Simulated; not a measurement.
# The band structure of EuO, by element

EuO in the cubic space group Fm3̄m, with a = 5.144 Å. Computed with PBE and spin–orbit coupling (a plane-wave cutoff of 420 eV and 10 × 10 × 10 k-points). The size of the dots shows how much of each state lies on each element, as shares of the weight projected on atoms.

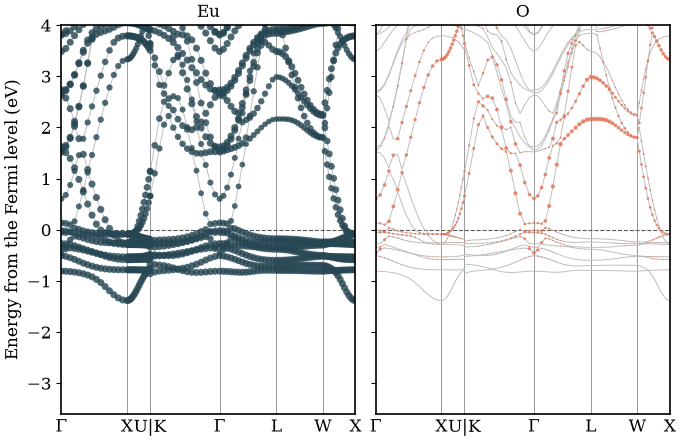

Within 0.3 eV of the Fermi level the states on these lines have 96 % of their weight on Eu and 4 % on O.

Measured cost: 2.8 min on 2 threads of Arm Neoverse N1, shared host (SCF, bands and DOS, PBE, spin-orbit, EuO, 2 atoms, k-mesh 10×10×10, cutoff 420 eV, dense mesh 16×16×16).
